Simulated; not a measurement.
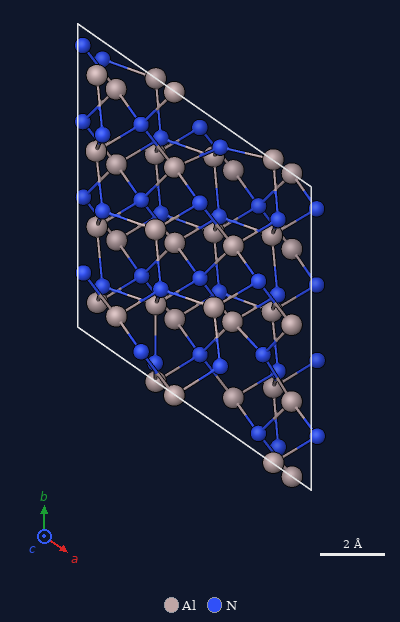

Fig. 1: The starting structure (ball-and-stick view of the cell of the calculation, along the c axis). Near neighbours in the crystal (not all of them lie inside the picture): Al has 4 N at 1.87 to 1.93 Å; N has 4 Al at 1.89 to 1.93 Å; N has 3 Al at 1.87 to 1.89 Å.

**Geometry relaxation, with input and output: Al$_{31}$N$_{32}$ (part 1 of 3)**

Al$_{31}$N$_{32}$ (defect cell, 63 atoms in the cell), computed with DFT PBE, scalar-relativistic, plane waves, PAW, spin-polarised.

The structure derives from an entry of the Crystallography Open Database.

**The input**
```yaml
crystal:
  lattice:
    - [6.2604911357, -5.4217443637, 5.0179604225]
    - [-6.2604911357, 5.4217443637, 5.0179604225]
    - [-6.2604911357, -5.4217443637, -5.0179604225]
  atoms:
    - { symbol: Al, position: [0.3345210587, 0.2540838253, 0.5854540091] }
    - { symbol: Al, position: [0.0788768702, 0.6215940426, 0.7078635179] }
    - { symbol: Al, position: [0.8313758735, 0.7499367013, 0.5832053656] }
    - { symbol: Al, position: [0.5825930089, 0.8757465178, 0.4552031456] }
    - { symbol: Al, position: [0.0827586706, 0.3751180158, 0.458725996] }
    - { symbol: Al, position: [0.3345077756, 0.9996219072, 0.3309579707] }
    - { symbol: Al, position: [0.8314037901, 0.4987982855, 0.3320206599] }
    - { symbol: Al, position: [0.5830131563, 0.6256448151, 0.2079594924] }
    - { symbol: Al, position: [0.0843917691, 0.1251756124, 0.2097843112] }
    - { symbol: Al, position: [0.3324552548, 0.749085681, 0.0829898693] }
    - { symbol: Al, position: [0.8371560495, 0.2507675581, 0.0848907261] }
    - { symbol: Al, position: [0.5825148982, 0.3778318561, 0.9574259359] }
    - { symbol: Al, position: [0.0827249422, 0.8745319562, 0.958231698] }
    - { symbol: Al, position: [0.3325013972, 0.5000417104, 0.8339680662] }
    - { symbol: Al, position: [0.8372667083, 1.0029112869, 0.8369885825] }
    - { symbol: Al, position: [0.4138073956, 0.7490301599, 0.6672886225] }
    - { symbol: Al, position: [0.1646171018, 0.8726847219, 0.542480093] }
    - { symbol: Al, position: [0.9157585237, 0.2470319857, 0.6660621765] }
    - { symbol: Al, position: [0.6624361439, 0.3738304671, 0.539137635] }
    - { symbol: Al, position: [0.415608595, 0.5007535241, 0.4165619186] }
    - { symbol: Al, position: [0.9169425321, 0.9998593486, 0.4169499722] }
    - { symbol: Al, position: [0.1662702746, 0.6252107159, 0.2924049671] }
    - { symbol: Al, position: [0.6663236971, 0.1249441625, 0.2906328574] }
    - { symbol: Al, position: [0.415561511, 0.2496037873, 0.1653833062] }
    - { symbol: Al, position: [0.9168790341, 0.750506979, 0.167611074] }
    - { symbol: Al, position: [0.1671182388, 0.3755374933, 0.042173832] }
    - { symbol: Al, position: [0.666329114, 0.8749833506, 0.0419236685] }
    - { symbol: Al, position: [0.41369202, 0.9969967462, 0.9153537994] }
    - { symbol: Al, position: [0.9155946033, 0.500069204, 0.9192158512] }
    - { symbol: Al, position: [0.1662551194, 0.1243871216, 0.7916281781] }
    - { symbol: Al, position: [0.6663397722, 0.6262106665, 0.7919491439] }
    - { symbol: "N", position: [0.2714829194, 0.8138439972, 0.7081846763] }
    - { symbol: "N", position: [0.0221759282, 0.9399390136, 0.583763817] }
    - { symbol: "N", position: [0.7934844933, 0.3359631711, 0.7080026574], spin: 0.25 }
    - { symbol: "N", position: [0.5235836137, 0.442390884, 0.5835556851] }
    - { symbol: "N", position: [0.2722172316, 0.5649331241, 0.4581461657] }
    - { symbol: "N", position: [0.7737030372, 0.0655510155, 0.4571184453] }
    - { symbol: "N", position: [0.0222012653, 0.6890000599, 0.3327746259] }
    - { symbol: "N", position: [0.5235672287, 0.190584839, 0.3316963615] }
    - { symbol: "N", position: [0.2738836343, 0.3157891772, 0.2086942385] }
    - { symbol: "N", position: [0.774215833, 0.8161033691, 0.208699791] }
    - { symbol: "N", position: [0.0250918734, 0.4412984886, 0.0842853514] }
    - { symbol: "N", position: [0.5229127629, 0.9391964515, 0.0833395747] }
    - { symbol: "N", position: [0.2721289431, 0.0645760715, 0.9578456706] }
    - { symbol: "N", position: [0.7736185631, 0.5670411052, 0.9587011562] }
    - { symbol: "N", position: [0.0251690055, 0.1914281838, 0.8343649283] }
    - { symbol: "N", position: [0.5229579954, 0.69014777, 0.8342813393] }
    - { symbol: "N", position: [0.6102131992, 0.9212152194, 0.6625081038], spin: 0.25 }
    - { symbol: "N", position: [0.3322487564, 0.059510715, 0.5232854187], spin: 0.25 }
    - { symbol: "N", position: [0.1073929111, 0.4402892872, 0.6666897633] }
    - { symbol: "N", position: [0.8554288093, 0.5659124807, 0.5400979311] }
    - { symbol: "N", position: [0.6060018341, 0.6900908903, 0.4153411024] }
    - { symbol: "N", position: [0.1066311029, 0.1912708416, 0.4169795427] }
    - { symbol: "N", position: [0.3563208722, 0.8149558382, 0.2907604499] }
    - { symbol: "N", position: [0.8575154908, 0.3157669411, 0.292435605] }
    - { symbol: "N", position: [0.6060008174, 0.4412503619, 0.166496736] }
    - { symbol: "N", position: [0.1065885293, 0.9401879088, 0.1659091164] }
    - { symbol: "N", position: [0.3570028226, 0.56567183, 0.0419021585] }
    - { symbol: "N", position: [0.8584921842, 0.0658131618, 0.043250449] }
    - { symbol: "N", position: [0.6101190851, 0.1981883602, 0.9395629227], spin: 0.25 }
    - { symbol: "N", position: [0.1072670082, 0.6911469557, 0.9176494286] }
    - { symbol: "N", position: [0.3563115264, 0.3160837122, 0.7919284111] }
    - { symbol: "N", position: [0.8574987743, 0.8156259992, 0.7923545356] }
  host:
    lattice:
      - [3.1302455679, 0.0, 0.0]
      - [-1.5651227839, 2.7108721819, 0.0]
      - [0.0, 0.0, 5.0179604225]
    atoms:
      - { symbol: Al, position: [0.3333333333, 0.6666666667, -0.0007713538] }
      - { symbol: Al, position: [0.6666666667, 0.3333333333, 0.4992286462] }
      - { symbol: "N", position: [0.3333333333, 0.6666666667, 0.3807713538] }
      - { symbol: "N", position: [0.6666666667, 0.3333333333, 0.8807713538] }
basis:
  ecutwfc: 420
  xc_grid: 2
kpoints:
  mp_grid: { grid: [2, 2, 2], shift: [0.5, 0.5, 0.5] }
hamiltonian:
  xc: pbe
scf:
  occupations: { method: gaussian, width: 0.01 }
output:
  forces: true
  stress: false
  eigenvalues: true
  populations: true
  charged_corrections:
    defect_position: [0.58294766, 0.12461432, 0.70833333]
    epsilon: [[8.2943, 0.0, 0.0], [0.0, 8.2943, 0.0], [0.0, 0.0, 9.8378]]
  write_density: true
  write_potential: true
  elf: true
  volumetric_format: npy
magnetization:
  spin_polarized: true
relax:
  adjacent_minimum: "off"
  f_tol: 0.025
  max_steps: 60
```

Run on 8 threads of AMD EPYC (Zen 3), 32 GiB of memory available, shared host.

Launched with:
```bash
dft run input.yaml --threads 8 --pin off --max-ram 22528MiB --backend cpu --events-out ev --progress --plain --runs-dir out
```

**Log**
```
Engine: dft, x86_64-unknown-linux-gnu
Pseudopotentials: kind: paw
Pseudopotential: Al, paw, valence charge 3, recommended cutoff 420 eV (normal), Al.paw
Pseudopotential: N, paw, valence charge 5, recommended cutoff 420 eV (normal), N.paw
Functional definition: PBE
  parameter kappa = 0.804
  parameter beta = 0.06672455060314922
  exchange = pbe_x(kappa = kappa, mu = beta*pi^2/3)
  correlation = pbe_c(beta = beta)
Crystal: 63 atoms, lattice volume = 681.294 Å³
Basis set: ecut = 420 eV, 13335 PW (Γ), exchange–correlation on 144×144×144 points (8 copies of the dense FFT grid, shifted against one another)
Bands: 190, of which v1, the nominal top of the filled ones, is band 127 counted from 1 (126 counted from 0)
Symmetry: 1 space group operations
Space group: P1 (ITA 1), of the structure as read, at distance tolerance 8.8e-5 Å
Magnetic group: BNS 1.1 (UNI 1), of the structure as read, at distance tolerance 8.8e-5 Å
k-points: 4 of 8 (time reversal used)
Non-local potential: Al, projectors of the file, l = 0: 2, l = 1: 2, l = 2: 1
Non-local potential: N, projectors of the file, l = 0: 2, l = 1: 2, l = 2: 1
PAW form: soft (Blöchl's): semilocal exchange-correlation on the pseudo side does not see the compensation charge
PAW one-centre angular grid: Al, 110 points (default); XC on 64 Gauss nodes
PAW one-centre angular grid: N, 110 points (default); XC on 64 Gauss nodes
Initial density: superposition of atomic densities (chi_scale 0.1, normalization cell, long waves kept (reshape's long-wave potential 0.09 eV rms))
Starting moments: Σ|m| = 1 μB on 4 of 63 sites
Initial wavefunctions: pseudopotential atomic-orbital guess
Functional: x = pbe(κ = 0.804, μ = 0.2195149727645171), c = pbe(β = 0.06672455060314922)
SCF iter   1: F=—  HF=-29072.195943 eV  |F-HF|=—  |Δ(HF+E_count)|=         —  Δρ=6.90e-2 (↑6.90e-2 ↓6.82e-2)  dr2=1.50e2  dr2_m=1.06e0  M=3.000 μB ∫|m|=3.021 μB  β_m=1.00  ethr=3.10e-3  ⟨swp⟩=6.0  Hψ=6025  notcnv=0  defer=325
preconditioner: auto → Resta (q_TF=auto, 2.313 Å⁻¹)  ε∞=3.6  [insulator: Δε(μ)=0.203 eV  Ē_g=13.952 eV  σ=0.010 eV  W_gap=1.00  n_scr=148 (ndim 8)  ℏωp=22.6 eV  f_vac=0.000  D(μ)=0.00/eV (n_scr^D=0)  ε∞_Penn≈3.6]
spin=Collinear: Resta preconditioning applied to the charge; magnetization (m = ρ↑ − ρ↓) channel mixes plain (no charge-response kernel on spin).
SCF iter   2: F=—  HF=-29038.660873 eV  |F-HF|=—  |Δ(HF+E_count)|=    3.35e1  Δρ=3.24e-2 (↑3.24e-2 ↓3.21e-2)  dr2=3.51e1  dr2_m=1.28e-2  M=3.000 μB ∫|m|=3.126 μB  β_m=1.00  ethr=3.10e-3  ⟨swp⟩=2.9  Hψ=2843  notcnv=0  defer=460
SCF iter   3: F=—  HF=-29029.877509 eV  |F-HF|=—  |Δ(HF+E_count)|=    8.78e0  Δρ=1.68e-2 (↑1.68e-2 ↓1.67e-2)  dr2=3.96e0  dr2_m=4.81e-3  M=3.000 μB ∫|m|=3.167 μB  β_m=0.30  ethr=3.10e-3  ⟨swp⟩=3.0  Hψ=2687  notcnv=0  defer=448
SCF iter   4: F=—  HF=-29029.434385 eV  |F-HF|=—  |Δ(HF+E_count)|=   4.43e-1  Δρ=2.92e-3 (↑2.87e-3 ↓2.92e-3)  dr2=1.71e-1  dr2_m=2.45e-3  M=3.000 μB ∫|m|=3.178 μB  β_m=0.30  ethr=1.56e-3  ⟨swp⟩=2.5  Hψ=1719  notcnv=0  defer=447
SCF iter   5: F=—  HF=-29029.486710 eV  |F-HF|=—  |Δ(HF+E_count)|=   5.23e-2  Δρ=1.62e-3 (↑1.45e-3 ↓1.62e-3)  dr2=3.08e-2  dr2_m=1.79e-3  M=3.000 μB ∫|m|=3.186 μB  β_m=0.30  ethr=6.76e-5  ⟨swp⟩=2.4  Hψ=1854  notcnv=0  defer=447
Mixer restart at iter 5: flushing history
spin-set hold released at iteration 5 (site moments contracting): the magnetisation degrees of freedom join the quasi-Newton model from the next iteration; the mixer history was flushed
SCF iter   6: F=—  HF=-29029.504538 eV  |F-HF|=—  |Δ(HF+E_count)|=   1.78e-2  Δρ=1.19e-3 (↑1.03e-3 ↓1.19e-3)  dr2=1.59e-2  dr2_m=1.10e-3  M=3.000 μB ∫|m|=3.191 μB  β_m=0.64  ethr=1.22e-5  ⟨swp⟩=2.0  Hψ=1577  notcnv=0  defer=447
SCF iter   7: F=—  HF=-29029.531163 eV  |F-HF|=—  |Δ(HF+E_count)|=   2.66e-2  Δρ=3.30e-4 (↑3.27e-4 ↓3.30e-4)  dr2=3.02e-3  dr2_m=3.59e-5  M=3.000 μB ∫|m|=3.207 μB  β_m=0.62  ethr=6.27e-6  ⟨swp⟩=2.8  Hψ=2061  notcnv=0  defer=447
SCF iter   8: F=—  HF=-29029.531890 eV  |F-HF|=—  |Δ(HF+E_count)|=   7.27e-4  Δρ=9.34e-5 (↑9.06e-5 ↓9.34e-5)  dr2=2.72e-4  dr2_m=5.75e-6  M=3.000 μB ∫|m|=3.212 μB  β_m=0.81  ethr=1.19e-6  ⟨swp⟩=2.0  Hψ=2177  notcnv=0  defer=447
SCF iter   9: F=—  HF=-29029.532165 eV  |F-HF|=—  |Δ(HF+E_count)|=   2.75e-4  Δρ=7.46e-5 (↑4.47e-5 ↓7.46e-5)  dr2=1.22e-4  dr2_m=3.25e-6  M=3.000 μB ∫|m|=3.214 μB  β_m=0.67  ethr=1.08e-7  ⟨swp⟩=2.0  Hψ=2075  notcnv=0  defer=447
SCF iter  10: F=-29029.532146 eV  HF=-29029.532152 eV  |F-HF|=5.85e-6  |Δ(HF+E_count)|=   1.32e-5  Δρ=2.20e-5 (↑1.47e-5 ↓2.20e-5)  dr2=1.08e-5  dr2_m=3.16e-7  M=3.000 μB ∫|m|=3.214 μB  ethr=6.18e-9  ⟨swp⟩=21.4  Hψ=15569  notcnv=0
SCF 1 converged in 10 iterations: F = -29029.532146 eV  dr2 = 1.08e-5
  greatest PAW one-centre occupation: 0.808 electrons in one spin orbital (limit 2), on the N atom at site 48 (counted from 0), in its partial waves of l = 0
relax step   1: F+E_penalty+E_count = -29029.53214633 eV  Δ(F+E_penalty+E_count) = +0.000e0 eV  max|allowed force component| = 1.548e-2 eV/Å  Δτ_max = 0.0000 Å  (10 SCF iters, dr2 threshold 1.56e-5 eV, accepted)
Initial density: handed on by an earlier stage of this run
Starting moments: Σ|m| = 1 μB on 4 of 63 sites; this step starts from the density that it was given
Initial wavefunctions: those handed on with the density
iter 1 solved again at ethr=4.27e-9 eV; its pass at ethr=3.10e-3 eV (dr2=1.08e-5 eV) is discarded
SCF iter   1: F=—  HF=-29029.532152 eV  |F-HF|=—  |Δ(HF+E_count)|=         —  Δρ=2.20e-5 (↑1.47e-5 ↓2.20e-5)  dr2=1.08e-5  dr2_m=3.16e-7  M=3.000 μB ∫|m|=3.214 μB  β_m=0.30  ethr=4.27e-9  ⟨swp⟩=1.0  Hψ=3568  notcnv=0
preconditioner: auto → Resta (q_TF=auto, 2.313 Å⁻¹)  ε∞=4.1  [insulator: Δε(μ)=0.718 eV  Ē_g=12.902 eV  σ=0.010 eV  W_gap=1.00  n_scr=148 (ndim 8)  ℏωp=22.6 eV  f_vac=0.000  D(μ)=0.00/eV (n_scr^D=0)  ε∞_Penn≈4.1]
spin=Collinear: Resta preconditioning applied to the charge; magnetization (m = ρ↑ − ρ↓) channel mixes plain (no charge-response kernel on spin).
SCF iter   2: F=—  HF=-29029.532152 eV  |F-HF|=—  |Δ(HF+E_count)|=   4.03e-7  Δρ=8.14e-6 (↑8.14e-6 ↓7.68e-6)  dr2=1.22e-6  dr2_m=6.47e-8  M=3.000 μB ∫|m|=3.214 μB  β_m=0.34  ethr=4.27e-9  ⟨swp⟩=2.0  Hψ=1729  notcnv=0
SCF iter   3: F=—  HF=-29029.532152 eV  |F-HF|=—  |Δ(HF+E_count)|=   7.05e-7  Δρ=5.50e-6 (↑5.50e-6 ↓5.48e-6)  dr2=6.36e-7  dr2_m=3.53e-8  M=3.000 μB ∫|m|=3.214 μB  β_m=0.67  ethr=4.82e-10  ⟨swp⟩=1.5  Hψ=1248  notcnv=0
SCF iter   4: F=-29029.532153 eV  HF=-29029.532153 eV  |F-HF|=2.07e-9  |Δ(HF+E_count)|=   8.61e-7  Δρ=1.14e-6 (↑1.13e-6 ↓1.14e-6)  dr2=4.86e-8  dr2_m=9.45e-10  M=3.000 μB ∫|m|=3.214 μB  ethr=3.95e-11  ⟨swp⟩=7.4  Hψ=9404  notcnv=0
SCF 2 converged in 4 iterations: F = -29029.532153 eV  dr2 = 4.86e-8
relax step   2: F+E_penalty+E_count = -29029.53215334 eV  Δ(F+E_penalty+E_count) = -7.014e-6 eV  max|allowed force component| = 1.580e-2 eV/Å  Δτ_max = 0.0000 Å  (4 SCF iters, accepted)
```

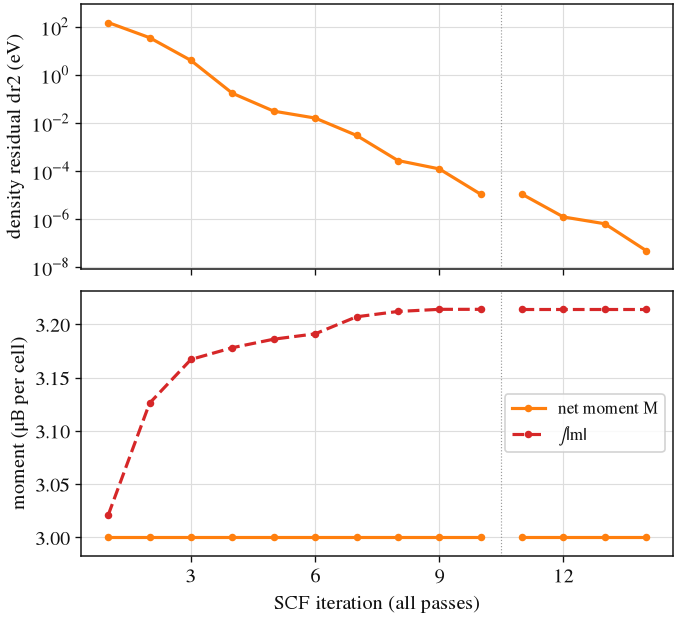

Fig. 2: Convergence of the self-consistent field: density residual dr2 and magnetic moment against the SCF iteration. The dotted lines part the SCF passes of the relaxation: geometry steps, rejected trials and re-solves on a re-selected basis. The passes take 10 and 4 iterations. The net moment stays at 3.0 μB per cell.

```
SCF converged after 4 iterations
Magnetization: 3.0000 μB (128.0000 up, 125.0000 down)
Absolute magnetization: 3.2196 μB (∫|ρ↑−ρ↓|, with the PAW one-centre terms)
Spin contamination: 0.0144 ħ² per cell (⟨S²⟩ above its minimum at these occupations)
```

The PBE relaxation behind this (63 atoms in its input) took 50 s of wall time on 8 threads of AMD EPYC 7R13 (Zen 3). The machine was shared with other jobs. The program was a development build.
